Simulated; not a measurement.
# Run report: GaP, geometry relaxation (part 1 of 3)

The run: geometry relaxation of GaP (slab, 14 atoms in the cell). Method and program: DFT r2SCAN, scalar-relativistic, plane waves, PAW, no spin polarisation.

The structure derives from an entry of the Crystallography Open Database. Figures and captions count atoms from 1; the log counts them from 0 in places.

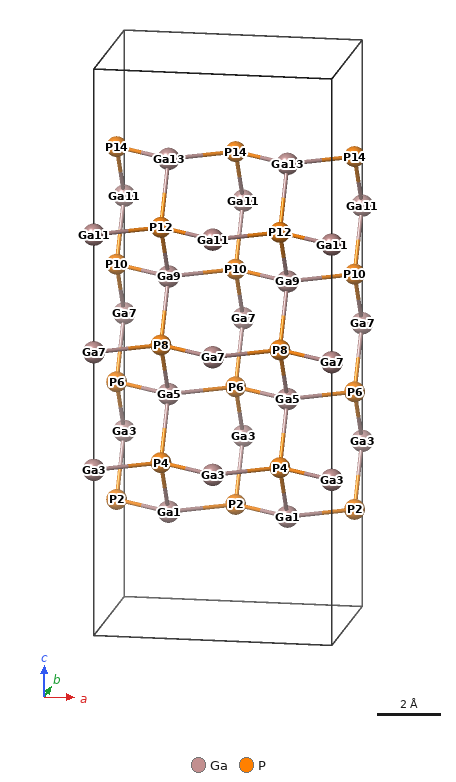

The input geometry (ball-and-stick view of the 2 × 1 repeat of the cell, with the vacuum cut short, seen slightly off an axis; atoms are numbered from 1 in the order of the input). Near neighbours in the crystal (not all of them lie inside the picture): Ga has 3 P at 2.36 Å; P has 3 Ga at 2.36 Å; Ga has 4 P at 2.36 Å; P has 4 Ga at 2.36 Å.

## Input
```yaml
crystal:
  lattice:
    - [3.8540855109, 0.0, 0.0]
    - [0.0, 5.4505, 0.0]
    - [0.0, 0.0, 26.5622565326]
  atoms:
    - { symbol: Ga, position: [0.5, 0.5, 0.2823555292] }
    - { symbol: P, position: [0.0, 0.75, 0.2823555292] }
    - { symbol: Ga, position: [0.0, 0.0, 0.3549036861] }
    - { symbol: P, position: [0.5, 0.25, 0.3549036861] }
    - { symbol: Ga, position: [0.5, 0.5, 0.4274518431] }
    - { symbol: P, position: [0.0, 0.75, 0.4274518431] }
    - { symbol: Ga, position: [0.0, 0.0, 0.5] }
    - { symbol: P, position: [0.5, 0.25, 0.5] }
    - { symbol: Ga, position: [0.5, 0.5, 0.5725481569] }
    - { symbol: P, position: [0.0, 0.75, 0.5725481569] }
    - { symbol: Ga, position: [0.0, 0.0, 0.6450963139] }
    - { symbol: P, position: [0.5, 0.25, 0.6450963139] }
    - { symbol: Ga, position: [0.5, 0.5, 0.7176444708] }
    - { symbol: P, position: [0.0, 0.75, 0.7176444708] }
basis:
  ecutwfc: 500
kpoints:
  mp_grid: { grid: [7, 5, 1] }
hamiltonian:
  xc: r2scan
scf:
  occupations: { method: gaussian, width: 0.05 }
output:
  forces: true
  eigenvalues: true
  write_density: true
  write_potential: true
  elf: true
  volumetric_format: npy
relax:
  adjacent_minimum: "off"
  f_tol: 0.02
  max_steps: 60
efield:
  axis: 3
  dipole_correction: true
```

Run as:
```bash
dft run input.yaml --threads 2 --pin off --max-ram 5120MiB --backend cpu --events-out ev --progress --plain --runs-dir out
```

## Output
```
Engine: dft, x86_64-unknown-linux-gnu
Pseudopotentials: kind: paw
Pseudopotential: Ga, paw, valence charge 13, recommended cutoff 500 eV (meta_gga), Ga.paw
Pseudopotential: P, paw, valence charge 5, recommended cutoff 500 eV (meta_gga), P.paw
Functional definition: r2SCAN
  parameter k0 = 0.174
  parameter k1 = 0.065
  parameter a1 = 4.9479
  exchange = r2scan_x(k0 = k0, k1 = k1, a1 = a1)
  correlation = r2scan_c
Crystal: 14 atoms, lattice volume = 557.985 Å³
Basis set: ecut = 500 eV, 14037 PW (Γ), exchange–correlation on 120×160×800 points (64 copies of the dense FFT grid, shifted against one another)
Bands: 77, of which v1, the nominal top of the filled ones, is band 63 counted from 1 (62 counted from 0)
Symmetry: 2 space group operations
k-points: 12 of 35 (time reversal used)
Non-local potential: Ga, projectors of the file, l = 0: 2, l = 1: 2, l = 2: 3, l = 3: 1
Non-local potential: P, projectors of the file, l = 0: 2, l = 1: 2, l = 2: 2
PAW form: soft (Blöchl's): semilocal exchange-correlation on the pseudo side does not see the compensation charge
PAW frozen core: Ga, regenerated for the run's functional (the file was generated under x = pbe(κ = 0.804, μ = 0.2195149727645171), c = pbe(β = 0.06672455060314922))
PAW frozen core: P, regenerated for the run's functional (the file was generated under x = pbe(κ = 0.804, μ = 0.2195149727645171), c = pbe(β = 0.06672455060314922))
PAW one-centre angular grid: Ga, 590 points (default); XC on 160 Gauss nodes
PAW one-centre angular grid: P, 302 points (default); XC on 160 Gauss nodes
Initial density: superposition of atomic densities (neutral atoms: chi_scale 0, normalization atom), corrected by the library's trained network
Initial wavefunctions: pseudopotential atomic-orbital guess
Functional: x = r2scan, c = r2scan; τ floored in thin density (d = 2e-4 eV/Å³)
SCF iter   1: F=—  HF=-31849.454124 eV  |F-HF|=—  |Δ(HF+E_count)|=         —  Δρ=6.97e-3  dr2=1.90e-1  dr2_τ=4.83e-2  ethr=1.77e-3  p=-0.000 e·Å  D=-1.07e-14 V/Å  ΔV_dip=0.00 eV  dr2_dipole=1.07e-7  V_vac-E_F(+/−)=4.71/4.71 eV  ⟨swp⟩=9.1  Hψ=4616  notcnv=0  defer=19
efield: sawtooth ramp at fractional position 0.9500 (placed from the atoms, in the widest stretch of the axis that holds none; the zero of the levels goes with the place), width 0.1000; the density the first Hamiltonian is built on has a dipole p = -0.000 e·Å; the dipole correction subtracts the counter field D = -1.07e-14 V/Å, which shifts the + side's vacuum level by +0.00 eV against the − side's; the planar-averaged density in the ramp window peaks in size at 1.1e-5 e/Å³
preconditioner: auto → Resta (q_TF=auto, 2.129 Å⁻¹)  ε∞=2.5  [insulator: Δε(μ)=0.777 eV  Ē_g=14.375 eV  σ=0.050 eV  W_gap=1.00  n_scr=98 (ndim 8)  ℏωp=17.6 eV  f_vac=0.449  D(μ)=0.00/eV (n_scr^D=0)  ε∞_Penn≈2.5  vacuum switching on, ρ_ref=1.5e-2 e/Å³]
SCF iter   2: F=—  HF=-31849.504195 eV  |F-HF|=—  |Δ(HF+E_count)|=   5.01e-2  Δρ=1.96e-3  dr2=2.25e-2  dr2_τ=6.97e-4  ethr=1.51e-4  p=-0.000 e·Å  D=-5.33e-5 V/Å  ΔV_dip=0.00 eV  dr2_dipole=6.38e-7  V_vac-E_F(+/−)=4.73/4.73 eV  ⟨swp⟩=3.1  Hψ=1947  notcnv=0  defer=94
SCF iter   3: F=—  HF=-31849.502638 eV  |F-HF|=—  |Δ(HF+E_count)|=   1.56e-3  Δρ=1.55e-3  dr2=8.92e-3  dr2_τ=6.74e-5  ethr=1.78e-5  p=0.000 e·Å  D=6.89e-5 V/Å  ΔV_dip=-0.00 eV  dr2_dipole=1.01e-6  V_vac-E_F(+/−)=4.75/4.75 eV  ⟨swp⟩=2.0  Hψ=1620  notcnv=0  defer=94
SCF iter   4: F=—  HF=-31849.504959 eV  |F-HF|=—  |Δ(HF+E_count)|=   2.32e-3  Δρ=6.34e-4  dr2=3.91e-3  dr2_τ=2.69e-5  ethr=7.08e-6  p=-0.001 e·Å  D=-3.56e-4 V/Å  ΔV_dip=0.01 eV  dr2_dipole=2.71e-5  V_vac-E_F(+/−)=4.74/4.73 eV  ⟨swp⟩=2.5  Hψ=1291  notcnv=0  defer=94
SCF iter   5: F=—  HF=-31849.505060 eV  |F-HF|=—  |Δ(HF+E_count)|=   1.01e-4  Δρ=1.72e-4  dr2=5.11e-4  dr2_τ=2.44e-6  ethr=3.10e-6  p=0.001 e·Å  D=3.51e-4 V/Å  ΔV_dip=-0.01 eV  dr2_dipole=2.62e-5  V_vac-E_F(+/−)=4.75/4.76 eV  ⟨swp⟩=2.0  Hψ=1002  notcnv=0  defer=94
SCF iter   6: F=—  HF=-31849.505083 eV  |F-HF|=—  |Δ(HF+E_count)|=   2.32e-5  Δρ=6.26e-5  dr2=3.50e-5  dr2_τ=8.08e-7  ethr=4.06e-7  p=-0.001 e·Å  D=-1.85e-4 V/Å  ΔV_dip=0.00 eV  dr2_dipole=7.95e-6  V_vac-E_F(+/−)=4.75/4.74 eV  ⟨swp⟩=2.0  Hψ=1059  notcnv=0  defer=94
SCF iter   7: F=—  HF=-31849.505112 eV  |F-HF|=—  |Δ(HF+E_count)|=   2.90e-5  Δρ=3.29e-5  dr2=2.87e-5  dr2_τ=2.43e-7  ethr=7.94e-9  p=0.001 e·Å  D=3.21e-4 V/Å  ΔV_dip=-0.01 eV  dr2_dipole=2.14e-5  V_vac-E_F(+/−)=4.74/4.75 eV  ⟨swp⟩=22.5  Hψ=11494  notcnv=0
SCF iter   8: F=-31849.505116 eV  HF=-31849.505117 eV  |F-HF|=3.03e-7  |Δ(HF+E_count)|=   4.68e-6  Δρ=1.52e-5  dr2=2.79e-6  dr2_τ=5.59e-8  ethr=7.94e-9  p=-0.000 e·Å  D=-3.34e-5 V/Å  ΔV_dip=0.00 eV  dr2_dipole=2.31e-7  V_vac-E_F(+/−)=4.74/4.74 eV  ⟨swp⟩=14.1  Hψ=8516  notcnv=0
SCF 1 converged in 8 iterations: F = -31849.505116 eV  dr2 = 2.79e-6
  greatest PAW one-centre occupation: 0.994 electrons in one spin orbital (limit 2), on the Ga atom at site 12 (counted from 0), in its partial waves of l = 2
relax step   1: F+E_penalty+E_count = -31849.50511630 eV  Δ(F+E_penalty+E_count) = +0.000e0 eV  max|allowed force component| = 1.586e0 eV/Å  Δτ_max = 0.0000 Å  (8 SCF iters, dr2 threshold 1.00e-5 eV, accepted)
Initial density: handed on by an earlier stage of this run
Initial wavefunctions: those handed on with the density
iter 1 solved again at ethr=1.29e-4 eV; its pass at ethr=3.10e-3 eV (dr2=1.63e-1 eV) is discarded
SCF iter   1: F=—  HF=-31850.123387 eV  |F-HF|=—  |Δ(HF+E_count)|=         —  Δρ=7.37e-3  dr2=1.64e-1  dr2_τ=4.21e-1  ethr=1.29e-4  p=-0.000 e·Å  D=-3.34e-5 V/Å  ΔV_dip=0.00 eV  dr2_dipole=1.91e-7  V_vac-E_F(+/−)=4.44/4.44 eV  ⟨swp⟩=2.0  Hψ=3524  notcnv=0  defer=89
efield: sawtooth ramp at fractional position 0.9500 (handed on by an earlier solve), width 0.1000; the density the first Hamiltonian is built on has a dipole p = -0.000 e·Å; the dipole correction subtracts the counter field D = -3.34e-5 V/Å, which shifts the + side's vacuum level by +0.00 eV against the − side's; the planar-averaged density in the ramp window peaks in size at 1.5e-6 e/Å³
preconditioner: auto → Resta (q_TF=auto, 2.129 Å⁻¹)  ε∞=2.5  [insulator: Δε(μ)=1.562 eV  Ē_g=14.335 eV  σ=0.050 eV  W_gap=1.00  n_scr=98 (ndim 8)  ℏωp=17.6 eV  f_vac=0.455  D(μ)=0.00/eV (n_scr^D=0)  ε∞_Penn≈2.5  vacuum switching on, ρ_ref=1.5e-2 e/Å³]
SCF iter   2: F=—  HF=-31850.511526 eV  |F-HF|=—  |Δ(HF+E_count)|=   3.88e-1  Δρ=3.83e-3  dr2=1.07e-1  dr2_τ=5.68e-4  ethr=1.29e-4  p=0.000 e·Å  D=4.02e-5 V/Å  ΔV_dip=-0.00 eV  dr2_dipole=2.15e-7  V_vac-E_F(+/−)=4.46/4.46 eV  ⟨swp⟩=3.9  Hψ=2013  notcnv=0  defer=89
SCF iter   3: F=—  HF=-31850.507588 eV  |F-HF|=—  |Δ(HF+E_count)|=   3.94e-3  Δρ=2.17e-3  dr2=2.17e-2  dr2_τ=1.58e-4  ethr=8.46e-5  p=-0.000 e·Å  D=-2.73e-5 V/Å  ΔV_dip=0.00 eV  dr2_dipole=1.32e-7  V_vac-E_F(+/−)=4.68/4.67 eV  ⟨swp⟩=2.7  Hψ=1081  notcnv=0  defer=89
SCF iter   4: F=—  HF=-31850.510852 eV  |F-HF|=—  |Δ(HF+E_count)|=   3.26e-3  Δρ=8.93e-4  dr2=5.28e-3  dr2_τ=9.37e-5  ethr=1.72e-5  p=0.000 e·Å  D=4.12e-5 V/Å  ΔV_dip=-0.00 eV  dr2_dipole=2.14e-7  V_vac-E_F(+/−)=4.67/4.67 eV  ⟨swp⟩=2.2  Hψ=1314  notcnv=0  defer=85
SCF iter   5: F=—  HF=-31850.511731 eV  |F-HF|=—  |Δ(HF+E_count)|=   8.79e-4  Δρ=2.48e-4  dr2=3.04e-4  dr2_τ=6.42e-6  ethr=4.19e-6  p=-0.000 e·Å  D=-4.43e-5 V/Å  ΔV_dip=0.00 eV  dr2_dipole=3.35e-7  V_vac-E_F(+/−)=4.70/4.70 eV  ⟨swp⟩=2.0  Hψ=1129  notcnv=0  defer=85
SCF iter   6: F=—  HF=-31850.511901 eV  |F-HF|=—  |Δ(HF+E_count)|=   1.70e-4  Δρ=8.83e-5  dr2=5.19e-5  dr2_τ=7.70e-7  ethr=2.42e-7  p=0.000 e·Å  D=8.82e-5 V/Å  ΔV_dip=-0.00 eV  dr2_dipole=1.14e-6  V_vac-E_F(+/−)=4.71/4.71 eV  ⟨swp⟩=2.0  Hψ=1595  notcnv=0  defer=85
SCF iter   7: F=-31850.511916 eV  HF=-31850.511923 eV  |F-HF|=6.81e-6  |Δ(HF+E_count)|=   2.19e-5  Δρ=3.65e-5  dr2=1.16e-5  dr2_τ=1.47e-7  ethr=4.12e-8  p=-0.000 e·Å  D=-1.56e-4 V/Å  ΔV_dip=0.00 eV  dr2_dipole=3.68e-6  V_vac-E_F(+/−)=4.72/4.71 eV  ⟨swp⟩=22.9  Hψ=11323  notcnv=0
SCF 2 converged in 7 iterations: F = -31850.511916 eV  dr2 = 1.16e-5
  greatest PAW one-centre occupation: 0.994 electrons in one spin orbital (limit 2), on the Ga atom at site 0 (counted from 0), in its partial waves of l = 2
relax step   2: F+E_penalty+E_count = -31850.51191638 eV  Δ(F+E_penalty+E_count) = -1.007e0 eV  max|allowed force component| = 1.048e0 eV/Å  Δτ_max = 0.1948 Å  (7 SCF iters, dr2 threshold 1.00e-4 eV, accepted)
SCF iter   1: F=—  HF=-31850.519875 eV  |F-HF|=—  |Δ(HF+E_count)|=         —  Δρ=6.92e-3  dr2=1.44e-1  dr2_τ=3.96e-1  ethr=1.03e-3  p=-0.000 e·Å  D=-1.56e-4 V/Å  ΔV_dip=0.00 eV  dr2_dipole=4.76e-6  V_vac-E_F(+/−)=4.61/4.60 eV  ⟨swp⟩=5.0  Hψ=2866  notcnv=0  defer=65
efield: sawtooth ramp at fractional position 0.9500 (handed on by an earlier solve), width 0.1000; the density the first Hamiltonian is built on has a dipole p = -0.000 e·Å; the dipole correction subtracts the counter field D = -1.56e-4 V/Å, which shifts the + side's vacuum level by +0.00 eV against the − side's; the planar-averaged density in the ramp window peaks in size at 3.2e-6 e/Å³
preconditioner: auto → Resta (q_TF=auto, 2.129 Å⁻¹)  ε∞=2.5  [insulator: Δε(μ)=1.566 eV  Ē_g=14.359 eV  σ=0.050 eV  W_gap=1.00  n_scr=98 (ndim 8)  ℏωp=17.6 eV  f_vac=0.459  D(μ)=0.00/eV (n_scr^D=0)  ε∞_Penn≈2.5  vacuum switching on, ρ_ref=1.5e-2 e/Å³]
SCF iter   2: F=—  HF=-31850.921634 eV  |F-HF|=—  |Δ(HF+E_count)|=   4.02e-1  Δρ=3.53e-3  dr2=8.82e-2  dr2_τ=4.34e-4  ethr=1.14e-4  p=0.001 e·Å  D=2.15e-4 V/Å  ΔV_dip=-0.01 eV  dr2_dipole=4.57e-6  V_vac-E_F(+/−)=4.53/4.53 eV  ⟨swp⟩=3.8  Hψ=2078  notcnv=0  defer=84
SCF iter   3: F=—  HF=-31850.919045 eV  |F-HF|=—  |Δ(HF+E_count)|=   2.59e-3  Δρ=2.01e-3  dr2=1.84e-2  dr2_τ=1.29e-4  ethr=7.00e-5  p=-0.000 e·Å  D=-1.00e-4 V/Å  ΔV_dip=0.00 eV  dr2_dipole=2.29e-6  V_vac-E_F(+/−)=4.75/4.75 eV  ⟨swp⟩=2.8  Hψ=1093  notcnv=0  defer=84
SCF iter   4: F=—  HF=-31850.922488 eV  |F-HF|=—  |Δ(HF+E_count)|=   3.44e-3  Δρ=8.13e-4  dr2=4.84e-3  dr2_τ=7.04e-5  ethr=1.46e-5  p=0.001 e·Å  D=1.84e-4 V/Å  ΔV_dip=-0.00 eV  dr2_dipole=3.24e-6  V_vac-E_F(+/−)=4.73/4.74 eV  ⟨swp⟩=2.0  Hψ=1206  notcnv=0  defer=84
SCF iter   5: F=—  HF=-31850.923533 eV  |F-HF|=—  |Δ(HF+E_count)|=   1.04e-3  Δρ=2.40e-4  dr2=3.30e-4  dr2_τ=5.98e-6  ethr=3.84e-6  p=-0.000 e·Å  D=-1.57e-4 V/Å  ΔV_dip=0.00 eV  dr2_dipole=4.85e-6  V_vac-E_F(+/−)=4.77/4.77 eV  ⟨swp⟩=2.1  Hψ=1155  notcnv=0  defer=84
SCF iter   6: F=—  HF=-31850.923711 eV  |F-HF|=—  |Δ(HF+E_count)|=   1.79e-4  Δρ=8.34e-5  dr2=5.55e-5  dr2_τ=8.20e-7  ethr=2.62e-7  p=0.001 e·Å  D=3.10e-4 V/Å  ΔV_dip=-0.01 eV  dr2_dipole=1.13e-5  V_vac-E_F(+/−)=4.78/4.79 eV  ⟨swp⟩=2.2  Hψ=1608  notcnv=0  defer=84
SCF iter   7: F=-31850.923703 eV  HF=-31850.923740 eV  |F-HF|=3.63e-5  |Δ(HF+E_count)|=   2.84e-5  Δρ=3.86e-5  dr2=2.96e-5  dr2_τ=1.63e-7  ethr=4.40e-8  p=-0.001 e·Å  D=-3.49e-4 V/Å  ΔV_dip=0.01 eV  dr2_dipole=1.91e-5  V_vac-E_F(+/−)=4.79/4.78 eV  ⟨swp⟩=23.5  Hψ=11835  notcnv=0
SCF 3 converged in 7 iterations: F = -31850.923703 eV  dr2 = 2.96e-5
relax step   3: F+E_penalty+E_count = -31850.92370318 eV  Δ(F+E_penalty+E_count) = -4.118e-1 eV  max|allowed force component| = 3.365e-1 eV/Å  Δτ_max = 0.1949 Å  (7 SCF iters, dr2 threshold 6.87e-5 eV, accepted)
```

Run time: the r2SCAN relaxation behind this (14 atoms in its input) needed 5.3 min (wall time) on 2 threads of Intel Xeon Platinum 8375C (Ice Lake), with a peak memory of 2.2 GiB. The host was shared, so the time is rough. The program was a development build.
